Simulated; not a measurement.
**GdSnAu: which magnetic order is lowest**

A self-consistent run ends on one state, which hangs on the start. Several orders of GdSnAu are therefore started and their energies compared.

Program: an electronic-structure code. Level of theory: PBEsol; plane-wave spin-polarised DFT, collinear, default PAW files, self-consistent single point. Results are calculated unless marked as measured.

### 1. The structure

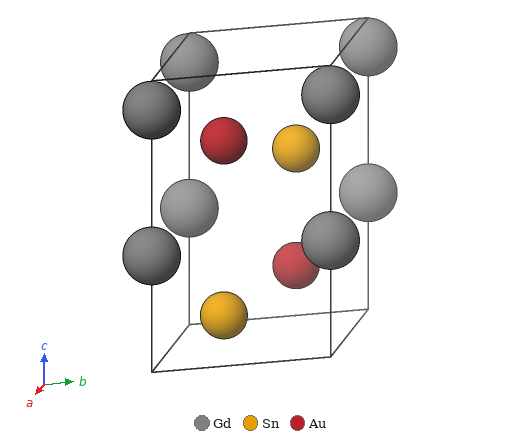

The starting structure, seen slightly off an axis (gadolinium grey, tin orange, gold red). Some periodic images of atoms are drawn too.

As a file:

```cif
data_structure
_symmetry_space_group_name_H-M 'P6_3mc'
_symmetry_Int_Tables_number 186
_cell_length_a 4.6978
_cell_length_b 4.6978
_cell_length_c 7.5158
_cell_angle_alpha 90.000
_cell_angle_beta 90.000
_cell_angle_gamma 120.000
_cell_volume 143.64
loop_
_atom_site_label
_atom_site_type_symbol
_atom_site_symmetry_multiplicity
_atom_site_Wyckoff_symbol
_atom_site_fract_x
_atom_site_fract_y
_atom_site_fract_z
_atom_site_occupancy
Gd1 Gd 2 a 0.00000 0.00000 0.89948 1
Sn1 Sn 2 b 0.66667 0.33333 0.12344 1
Au1 Au 2 b 0.33333 0.66667 0.22218 1
```

### 2. Run 1 (ferro ++)

The first start has every moment pointing the same way.

input.yaml reads:

```yaml
crystal:
  lattice:
    - [4.697760253, 0.0, 0.0]
    - [-2.3488801265, 4.06837972, 0.0]
    - [0.0, 0.0, 7.51578536]
  atoms:
    - { symbol: Gd, position: [0.0, 0.0, 0.89947589], spin: 7.0 }
    - { symbol: Gd, position: [0.0, 0.0, 0.39947589], spin: 7.0 }
    - { symbol: Sn, position: [0.66666667, 0.33333333, 0.12343887] }
    - { symbol: Sn, position: [0.33333333, 0.66666667, 0.62343887] }
    - { symbol: Au, position: [0.33333333, 0.66666667, 0.22217718] }
    - { symbol: Au, position: [0.66666667, 0.33333333, 0.72217718] }
magnetization:
  spin_polarized: true
kpoints:
  mp_grid: { grid: [12, 12, 6] }
hamiltonian:
  xc: pbesol
scf:
  occupations: { method: fermi_dirac, width: 0.15 }
  lower_state_search: "off"
checkpoint:
  write: ground.run
  compress: false
  write_wavefunctions: false
  write_every: 100000
```

Started as:

```sh
$ dft run input.yaml --threads 4 --pin off --max-ram 8192MiB --backend cpu --events-out ev --progress --plain --runs-dir out
```

Numbers of over 12 decimals in the logs are rounded to 6 here.

The program printed:

```text
band count auto-derived: 71, from the close of a first SCF at 70 (N_el = 102.0; filled up to band 51; 70 by the electrons, moments and atoms)
Engine: dft, aarch64-unknown-linux-gnu
Pseudopotentials: kind: paw
Pseudopotential: Gd, paw, valence charge 18, recommended cutoff 420 eV (normal), Gd.paw
Pseudopotential: Sn, paw, valence charge 14, recommended cutoff 420 eV (normal), Sn.paw
Pseudopotential: Au, paw, valence charge 19, recommended cutoff 420 eV (normal), Au.paw
Functional definition: PBEsol
  exchange = pbesol_x
  correlation = pbesol_c
Crystal: 6 atoms, lattice volume = 143.644 Å³
Basis set: ecut = 420 eV, 2803 PW (Γ)
Bands: 70, of which v1, the nominal top of the filled ones, is band 51 counted from 1 (50 counted from 0)
Symmetry: 12 space group operations
Space group: P63mc (ITA 186), of the structure as read, at distance tolerance 5.2e-5 Å
Magnetic group: BNS 186.203 (UNI 1433), of the structure as read, at distance tolerance 5.2e-5 Å
k-points: 76 of 864 (time reversal used)
Non-local potential: Gd, projectors of the file, l = 0: 3, l = 1: 2, l = 2: 2, l = 3: 3
Non-local potential: Sn, projectors of the file, l = 0: 2, l = 1: 2, l = 2: 2, l = 3: 2
Non-local potential: Au, projectors of the file, l = 0: 3, l = 1: 2, l = 2: 2, l = 3: 1
PAW form: soft (Blöchl's): semilocal exchange-correlation on the pseudo side does not see the compensation charge
PAW frozen core: Gd, regenerated for the run's functional, and the local potential with it (the file was generated under x = pbe(κ = 0.804, μ = 0.219515), c = pbe(β = 0.066725))
PAW frozen core: Sn, regenerated for the run's functional, and the local potential with it (the file was generated under x = pbe(κ = 0.804, μ = 0.219515), c = pbe(β = 0.066725))
PAW frozen core: Au, regenerated for the run's functional, and the local potential with it (the file was generated under x = pbe(κ = 0.804, μ = 0.219515), c = pbe(β = 0.066725))
PAW one-centre angular grid: Gd, 590 points (default); XC on 64 Gauss nodes
PAW one-centre angular grid: Sn, 590 points (default); XC on 64 Gauss nodes
PAW one-centre angular grid: Au, 590 points (default); XC on 64 Gauss nodes
Initial density: superposition of atomic densities (chi_scale 0.1, normalization cell, long waves kept (reshape's long-wave potential 0.00 eV rms))
Starting moments: Σ|m| = 14 μB on 2 of 6 sites
Initial wavefunctions: pseudopotential atomic-orbital guess
Functional: x = pbesol(κ = 0.804, μ = 0.123457), c = pbesol(β = 0.046)
SCF iter   1: F=—  HF=-56451.399082 eV  |F-HF|=—  |Δ(HF+E_count)|=         —  Δρ=6.00e-1 (↑2.77e-1 ↓6.00e-1)  dr2=1.64e3  dr2_m=5.07e1  M=3.441 μB ∫|m|=3.606 μB  β_m=0.02  ethr=3.10e-3  ⟨swp⟩=6.0  Hψ=36898  notcnv=0
Mixer restart at iter 1: flushing history
preconditioner: auto → Kerker (q_TF=auto, 2.577 Å⁻¹)  [metal: Δε(μ)=0.004 eV  Ē_g=13.587 eV  σ=0.150 eV  W_gap=0.01  n_scr=36 (ndim 8)  ℏωp=28.1 eV  f_vac=0.000  D(μ)=6.88/eV (n_scr^D=54)]
spin=Collinear: Kerker preconditioning applied to the charge; magnetization (m = ρ↑ − ρ↓) channel mixes plain (no charge-response kernel on spin).
SCF iter   2: F=—  HF=-56417.284162 eV  |F-HF|=—  |Δ(HF+E_count)|=    3.41e1  Δρ=5.63e-1 (↑2.58e-1 ↓5.63e-1)  dr2=1.43e3  dr2_m=4.58e1  M=3.163 μB ∫|m|=3.266 μB  β_m=0.03  ethr=3.10e-3  ⟨swp⟩=3.0  Hψ=24589  notcnv=0  defer=179
Mixer restart at iter 2: flushing history
SCF iter   3: F=—  HF=-56391.619602 eV  |F-HF|=—  |Δ(HF+E_count)|=    2.57e1  Δρ=2.36e-1 (↑2.12e-1 ↓2.36e-1)  dr2=4.89e2  dr2_m=4.45e0  M=7.991 μB ∫|m|=8.344 μB  β_m=0.05  ethr=3.10e-3  ⟨swp⟩=3.0  Hψ=20910  notcnv=0  defer=220
Mixer restart at iter 3: flushing history
SCF iter   4: F=—  HF=-56382.359235 eV  |F-HF|=—  |Δ(HF+E_count)|=    9.26e0  Δρ=2.01e-1 (↑1.61e-1 ↓2.01e-1)  dr2=6.69e1  dr2_m=3.50e1  M=14.008 μB ∫|m|=14.723 μB  β_m=0.15  ethr=3.10e-3  ⟨swp⟩=3.2  Hψ=21071  notcnv=0  defer=157
Mixer restart at iter 4: flushing history
SCF iter   5: F=—  HF=-56379.695818 eV  |F-HF|=—  |Δ(HF+E_count)|=    2.66e0  Δρ=1.71e-1 (↑1.39e-1 ↓1.71e-1)  dr2=5.38e1  dr2_m=2.53e1  M=13.870 μB ∫|m|=14.472 μB  β_m=0.27  ethr=3.10e-3  ⟨swp⟩=2.9  Hψ=13979  notcnv=0  defer=22
Mixer restart at iter 5: flushing history
[...]
spin-set hold released at iteration 8 (site moments contracting): the magnetisation degrees of freedom join the quasi-Newton model from the next iteration; the mixer history was flushed
[...]
SCF iter  13: F=—  HF=-56375.034939 eV  |F-HF|=—  |Δ(HF+E_count)|=   1.50e-2  Δρ=1.84e-3 (↑8.67e-4 ↓1.84e-3)  dr2=1.23e-2  dr2_m=3.78e-4  M=13.946 μB ∫|m|=14.207 μB  β_m=0.83  ethr=2.41e-5  ⟨swp⟩=2.0  Hψ=15550  notcnv=0  defer=28
SCF iter  14: F=—  HF=-56375.033329 eV  |F-HF|=—  |Δ(HF+E_count)|=   1.61e-3  Δρ=3.40e-4 (↑2.33e-4 ↓3.40e-4)  dr2=3.74e-4  dr2_m=6.73e-5  M=13.906 μB ∫|m|=14.157 μB  β_m=0.91  ethr=1.21e-5  ⟨swp⟩=2.1  Hψ=13645  notcnv=0  defer=28
SCF iter  15: F=—  HF=-56375.033335 eV  |F-HF|=—  |Δ(HF+E_count)|=   5.79e-6  Δρ=9.15e-5 (↑7.22e-5 ↓9.15e-5)  dr2=7.35e-5  dr2_m=4.02e-7  M=13.904 μB ∫|m|=14.153 μB  β_m=0.96  ethr=3.66e-7  ⟨swp⟩=2.0  Hψ=17136  notcnv=0  defer=28
SCF iter  16: F=—  HF=-56375.033318 eV  |F-HF|=—  |Δ(HF+E_count)|=   1.68e-5  Δρ=6.33e-5 (↑2.79e-5 ↓6.33e-5)  dr2=1.25e-5  dr2_m=8.34e-7  M=13.904 μB ∫|m|=14.153 μB  β_m=0.93  ethr=7.21e-8  ⟨swp⟩=2.0  Hψ=14917  notcnv=0  defer=28
SCF iter  17: F=—  HF=-56375.033315 eV  |F-HF|=—  |Δ(HF+E_count)|=   2.80e-6  Δρ=1.35e-5 (↑1.04e-5 ↓1.35e-5)  dr2=1.29e-6  dr2_m=4.57e-8  M=13.903 μB ∫|m|=14.152 μB  β_m=0.94  ethr=1.23e-8  ⟨swp⟩=2.1  Hψ=14909  notcnv=0  defer=28
SCF iter  18: F=—  HF=-56375.033315 eV  |F-HF|=—  |Δ(HF+E_count)|=   2.06e-7  Δρ=4.93e-6 (↑3.51e-6 ↓4.93e-6)  dr2=1.58e-7  dr2_m=2.69e-9  M=13.903 μB ∫|m|=14.152 μB  β_m=0.97  ethr=1.27e-9  ⟨swp⟩=2.1  Hψ=15543  notcnv=0  defer=28
SCF iter  19: F=-56375.033315 eV  HF=-56375.033315 eV  |F-HF|=7.31e-9  |Δ(HF+E_count)|=   1.14e-8  Δρ=2.37e-6 (↑8.87e-7 ↓2.37e-6)  dr2=1.20e-8  dr2_m=1.81e-9  M=13.903 μB ∫|m|=14.152 μB  ethr=9.80e-11  ⟨swp⟩=5.5  Hψ=26369  notcnv=0
SCF 1, on 70 bands, converged in 19 iterations: F = -56375.033315 eV; the run's SCF on all bands comes behind
  greatest PAW one-centre occupation: 1.001 electrons in one spin orbital (limit 2), on the Au atom at site 5 (counted from 0), in its partial waves of l = 0
The result of the SCF on 70 bands, without forces or a stress, told ahead of the SCF on all bands, whose result is the run's:
SCF converged after 19 iterations
Magnetization: 13.9033 μB (57.9517 up, 44.0483 down)
Absolute magnetization: 14.1530 μB (∫|ρ↑−ρ↓|, with the PAW one-centre terms)
Spin contamination: 0.0807 ħ² per cell (⟨S²⟩ above its minimum at these occupations)
Per-site moments (μB) at R_I (Å): [(6.895271, 1.246540), (6.895271, 1.246540), (-0.026363, 1.159926), (-0.026363, 1.159926), (-0.012486, 1.159926), (-0.012486, 1.159926)]
Free energy (F): -56375.033315 eV
Harris-Foulkes:  -56375.033315 eV  (|F-HF|=7.31e-9)
Internal energy: -56374.817097 eV  (E = F + TS)
E sigma→0 (E₀):  -56374.925206 eV
Entropy (-TS):   -0.216217 eV (-36.036 meV/atom)
Fermi energy:    14.660369 eV
--- Per-component energies (eV) ---
  E_band       = -690.913007
  E_kinetic    = 2388.048220
  E_local      = -9901.138301  (includes V_loc(G=0)·N_el)
  E_nonlocal   = 682.506347
  E_hartree    = 4523.662129
  E_xc         = -1675.098907
  E_vxc        = -1248.777902  (∫ρ·V_xc dr)
  E_paw        = -39962.335519  (= ΣΔE_a)
  E_vpaw       = -1658.875035  (= ΣTr[D̂ρ^β])
  E_aug_tail   = 0.002736  (compensation charges beyond the density's cutoff)
  E_ewald      = -12432.974782
  E_core_change = 2.510979  (= ΣΔE_core)
  E_smearing   = -0.216217  (= −TS)
  E_closure    = 0.000000  (closes the sum)
  Σ components = -56375.033315   (vs F -56375.033315, Δ=0.00e0)
--- Band table (eV; the first three rows and the last of 152) ---
  k-point 0 ↑: bands = [... 47 lower, 10.3225, 10.3225, 10.3328, 10.4084, 10.4084, 10.6654, 13.4419, 13.4419, ... 15 higher]
  k-point 1 ↑: bands = [... 47 lower, 10.3228, 10.3228, 10.3282, 10.3912, 10.3912, 11.0586, 13.5548, 13.5548, ... 15 higher]
  k-point 2 ↑: bands = [... 47 lower, 10.3193, 10.3249, 10.3249, 10.3568, 10.3568, 11.9009, 13.8462, 13.8718, ... 15 higher]
  k-point 75 ↓: bands = [... 47 lower, 15.2938, 15.3058, 15.3058, 15.3631, 15.3631, 15.3739, 15.3739, 15.4055, ... 15 higher]
Bands: 71, of which v1, the nominal top of the filled ones, is band 51 counted from 1 (50 counted from 0)
Initial density: handed on by an earlier stage of this run
Starting moments: Σ|m| = 14 μB on 2 of 6 sites; this step starts from the density that it was given
iter 1 solved again at ethr=7.75e-8 eV; its pass at ethr=3.10e-3 eV (dr2=7.91e-5 eV) is discarded
SCF iter   1: F=—  HF=-56375.033315 eV  |F-HF|=—  |Δ(HF+E_count)|=         —  Δρ=2.49e-6 (↑1.17e-6 ↓2.49e-6)  dr2=1.42e-8  dr2_m=2.08e-9  M=13.903 μB ∫|m|=14.152 μB  β_m=0.30  ethr=7.75e-8  ⟨swp⟩=4.0  Hψ=70366  notcnv=0
eigensolver tolerance schedule: the retry pair's looser diagonalisation over-reported the residual by 5587.34 of it (diagonalisation noise at 0.16 of the residual, at the tolerance the schedule requests for it); recorded, not acted on — ethr = c·dr2/N_el stays at c = 1.0e-1
preconditioner: auto → Kerker (q_TF=auto, 2.577 Å⁻¹)  [metal: Δε(μ)=0.042 eV  Ē_g=13.494 eV  σ=0.150 eV  W_gap=0.07  n_scr=36 (ndim 8)  ℏωp=28.1 eV  f_vac=0.000  D(μ)=2.12/eV (n_scr^D=8)]
spin=Collinear: Kerker preconditioning applied to the charge; magnetization (m = ρ↑ − ρ↓) channel mixes plain (no charge-response kernel on spin).
SCF iter   2: F=-56375.033315 eV  HF=-56375.033315 eV  |F-HF|=1.08e-9  |Δ(HF+E_count)|=   1.05e-8  Δρ=9.37e-7 (↑5.66e-7 ↓9.37e-7)  dr2=3.27e-9  dr2_m=2.95e-10  M=13.903 μB ∫|m|=14.152 μB  ethr=1.39e-11  ⟨swp⟩=8.1  Hψ=45193  notcnv=0
SCF 2 converged in 2 iterations: F = -56375.033315 eV  dr2 = 3.27e-9
SCF converged after 21 iterations (19 of them on 70 bands)
Magnetization: 13.9034 μB (57.9517 up, 44.0483 down)
Absolute magnetization: 14.1530 μB (∫|ρ↑−ρ↓|, with the PAW one-centre terms)
Spin contamination: 0.0807 ħ² per cell (⟨S²⟩ above its minimum at these occupations)
Per-site moments (μB) at R_I (Å): [(6.895279, 1.246540), (6.895279, 1.246540), (-0.026363, 1.159926), (-0.026363, 1.159926), (-0.012486, 1.159926), (-0.012486, 1.159926)]
Free energy (F): -56375.033315 eV
Harris-Foulkes:  -56375.033315 eV  (|F-HF|=1.08e-9)
Internal energy: -56374.817106 eV  (E = F + TS)
E sigma→0 (E₀):  -56374.925211 eV
Entropy (-TS):   -0.216208 eV (-36.035 meV/atom)
Fermi energy:    14.660383 eV
--- Per-component energies (eV) ---
  E_band       = -690.913078
  E_kinetic    = 2388.048754
  E_local      = -9901.137666  (includes V_loc(G=0)·N_el)
  E_nonlocal   = 682.506146
  E_hartree    = 4523.661635
  E_xc         = -1675.099030
  E_vxc        = -1248.778066  (∫ρ·V_xc dr)
  E_paw        = -39962.335879  (= ΣΔE_a)
  E_vpaw       = -1658.875429  (= ΣTr[D̂ρ^β])
  E_aug_tail   = 0.002736  (compensation charges beyond the density's cutoff)
  E_ewald      = -12432.974782
  E_core_change = 2.510979  (= ΣΔE_core)
  E_smearing   = -0.216208  (= −TS)
  E_closure    = -0.000000  (closes the sum)
  Σ components = -56375.033315   (vs F -56375.033315, Δ=0.00e0)
--- Band table (eV; the first three rows and the last of 152) ---
  k-point 0 ↑: bands = [... 47 lower, 10.3225, 10.3225, 10.3328, 10.4085, 10.4085, 10.6654, 13.4419, 13.4419, ... 16 higher]
  k-point 1 ↑: bands = [... 47 lower, 10.3228, 10.3228, 10.3283, 10.3912, 10.3912, 11.0586, 13.5548, 13.5548, ... 16 higher]
  k-point 2 ↑: bands = [... 47 lower, 10.3193, 10.3249, 10.3249, 10.3569, 10.3569, 11.9009, 13.8462, 13.8718, ... 16 higher]
  k-point 75 ↓: bands = [... 47 lower, 15.2938, 15.3058, 15.3058, 15.3631, 15.3631, 15.3739, 15.3739, 15.4056, ... 16 higher]
```

It took 1.9 min on 4 threads of Arm Neoverse V2, shared host; peak memory 1.3 GiB.

The column dr2 measures how far the density is from self-consistency, as an energy; F and HF (Harris–Foulkes) agree once it is small.

Site moment by atom:

```
atom  site moment (μB)
 Gd1              6.90
 Gd2              6.90
 Sn3             -0.03
 Sn4             -0.03
 Au5             -0.01
 Au6             -0.01
```

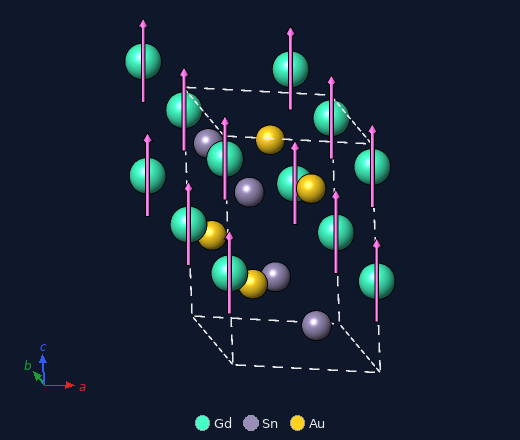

Site moment as arrows, the longest 6.90 μB. Up and down stand for the sign. Arrows give size and sign along the axis of quantisation, drawn up and down the page. 1×2×1 cells are drawn. Some periodic images of atoms are drawn too.

The run ends ferromagnetic, with moments up to 6.90 μB.

### 3. Run 2 (antiferro +−)

Opposed moments come next; the k mesh has the same density, so that energies compare.

input.yaml: that of step 2 with these lines changed.

```diff
@@ -7,3 +7,3 @@
     - { symbol: Gd, position: [0.0, 0.0, 0.89947589], spin: 7.0 }
-    - { symbol: Gd, position: [0.0, 0.0, 0.39947589], spin: 7.0 }
+    - { symbol: Gd, position: [0.0, 0.0, 0.39947589], spin: -7.0 }
     - { symbol: Sn, position: [0.66666667, 0.33333333, 0.12343887] }
```

The program printed:

```text
[...]
Crystal: 6 atoms, lattice volume = 143.644 Å³
Basis set: ecut = 420 eV, 2803 PW (Γ)
Bands: 70, of which v1, the nominal top of the filled ones, is band 51 counted from 1 (50 counted from 0)
Symmetry: 6 space group operations
[...]
k-points: 100 of 864 (time reversal used)
[...]
Starting moments: Σ|m| = 14 μB on 2 of 6 sites
Starting magnetic order: altermagnet, g-wave, bulk spin-momentum locking; spin-degenerate planes through Γ normal to [0 0 1], [1 -1 0], [1 2 0], [2 1 0] of the run's lattice
[...]
SCF iter   1: F=—  HF=-56451.455483 eV  |F-HF|=—  |Δ(HF+E_count)|=         —  Δρ=4.67e-1 (↑4.67e-1 ↓4.67e-1)  dr2=1.64e3  dr2_m=5.06e1  M=0.000 μB ∫|m|=3.377 μB  β_m=0.02  ethr=3.10e-3  ⟨swp⟩=6.0  Hψ=49876  notcnv=0  defer=32
[...]
SCF iter  23: F=-56375.027286 eV  HF=-56375.027286 eV  |F-HF|=1.57e-8  |Δ(HF+E_count)|=   2.62e-8  Δρ=2.00e-6 (↑1.73e-6 ↓2.00e-6)  dr2=1.56e-8  dr2_m=1.98e-9  M=-0.000 μB ∫|m|=14.129 μB  ethr=9.80e-11  ⟨swp⟩=4.6  Hψ=39724  notcnv=0
SCF 1, on 70 bands, converged in 23 iterations: F = -56375.027286 eV; the run's SCF on all bands comes behind
[...]
SCF converged after 23 iterations
Magnetization: -0.0000 μB (51.0000 up, 51.0000 down)
Absolute magnetization: 14.1332 μB (∫|ρ↑−ρ↓|, with the PAW one-centre terms)
[...]
Per-site moments (μB) at R_I (Å): [(6.903853, 1.246540), (-6.903889, 1.246540), (0.0032677, 1.159926), (-0.00326732, 1.159926), (0.00140654, 1.159926), (-0.00140606, 1.159926)]
Free energy (F): -56375.027286 eV
[...]
Internal energy: -56374.804115 eV  (E = F + TS)
E sigma→0 (E₀):  -56374.915700 eV
Entropy (-TS):   -0.223171 eV (-37.195 meV/atom)
Fermi energy:    14.657003 eV
[...]
--- Band table (eV; the first three rows and the last of 200) ---
  k-point 0 ↑: bands = [... 47 lower, 13.5523, 14.5814, 14.9412, 15.1083, 15.1083, 15.2450, 15.3337, 15.3337, ... 15 higher]
  k-point 1 ↑: bands = [... 47 lower, 13.6534, 14.5016, 14.9196, 15.0657, 15.0657, 15.2080, 15.3204, 15.3204, ... 15 higher]
  k-point 2 ↑: bands = [... 47 lower, 13.9270, 13.9270, 14.8627, 14.8627, 14.9427, 15.2036, 15.3021, 15.3021, ... 15 higher]
  k-point 99 ↓: bands = [... 47 lower, 12.2033, 12.2386, 13.6054, 13.6941, 15.2597, 15.2708, 15.3013, 15.3611, ... 15 higher]
Bands: 71, of which v1, the nominal top of the filled ones, is band 51 counted from 1 (50 counted from 0)
[...]
SCF iter   2: F=-56375.027286 eV  HF=-56375.027286 eV  |F-HF|=2.23e-8  |Δ(HF+E_count)|=   1.40e-8  Δρ=1.90e-6 (↑1.86e-6 ↓1.90e-6)  dr2=1.81e-8  dr2_m=1.74e-9  M=0.000 μB ∫|m|=14.129 μB  ethr=1.49e-11  ⟨swp⟩=7.8  Hψ=57947  notcnv=0
SCF 2 converged in 2 iterations: F = -56375.027286 eV  dr2 = 1.81e-8
SCF converged after 25 iterations (23 of them on 70 bands)
Magnetization: 0.0000 μB (51.0000 up, 51.0000 down)
Absolute magnetization: 14.1332 μB (∫|ρ↑−ρ↓|, with the PAW one-centre terms)
[...]
Per-site moments (μB) at R_I (Å): [(6.903895, 1.246540), (-6.903850, 1.246540), (0.00326758, 1.159926), (-0.00326742, 1.159926), (0.00140626, 1.159926), (-0.00140629, 1.159926)]
Free energy (F): -56375.027286 eV
[...]
Internal energy: -56374.804116 eV  (E = F + TS)
E sigma→0 (E₀):  -56374.915701 eV
Entropy (-TS):   -0.223169 eV (-37.195 meV/atom)
Fermi energy:    14.657006 eV
[...]
--- Band table (eV; the first three rows and the last of 200) ---
  k-point 0 ↑: bands = [... 47 lower, 13.5523, 14.5814, 14.9411, 15.1083, 15.1083, 15.2449, 15.3337, 15.3337, ... 16 higher]
  k-point 1 ↑: bands = [... 47 lower, 13.6534, 14.5016, 14.9196, 15.0656, 15.0656, 15.2079, 15.3203, 15.3203, ... 16 higher]
  k-point 2 ↑: bands = [... 47 lower, 13.9270, 13.9270, 14.8627, 14.8627, 14.9427, 15.2036, 15.3020, 15.3020, ... 16 higher]
  k-point 99 ↓: bands = [... 47 lower, 12.2033, 12.2386, 13.6054, 13.6941, 15.2597, 15.2708, 15.3014, 15.3612, ... 16 higher]
```

It took 2.9 min on 4 threads; peak memory 1.6 GiB; 11 min of CPU time.

Site moment by atom:

```
atom  site moment (μB)
 Gd1              6.90
 Gd2             -6.90
 Sn3              0.00
 Sn4              0.00
 Au5              0.00
 Au6              0.00
```

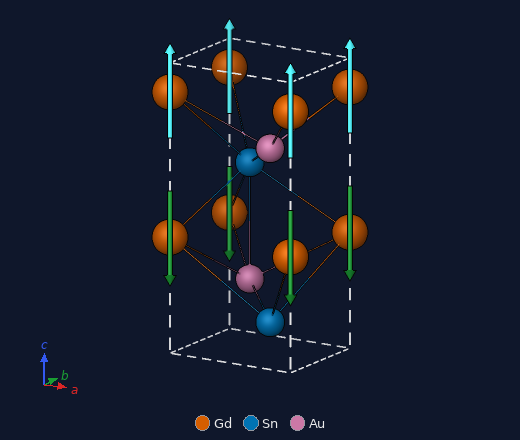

Site moment as arrows, the longest 6.90 μB. Up and down stand for the sign. Arrows give size and sign along the axis of quantisation, drawn up and down the page. The two directions have two colours. Some periodic images of atoms are drawn too.

The run ends antiferromagnetic, with moments up to 6.90 μB, 1.00 meV an atom above the first run in free energy.

(Part 1 of 2 ends here.)

[Logs and program files are shortened in this print: banners, set-up blocks, solver, clock and traceback lines can be left out without a mark of their own.]

[Logs are printed without paths, hosts, clocks, repeated set-up lines and the standing remarks that a program may print on its own settings, such as how far it seeks lower states.]

[Hosts, paths, dates, database ids (printed as entryN), source tags and the programs' standing remarks are cut or masked in the printed files.]

[Where a cell is said to come from a database of computed structures, the database is the Materials Project.]
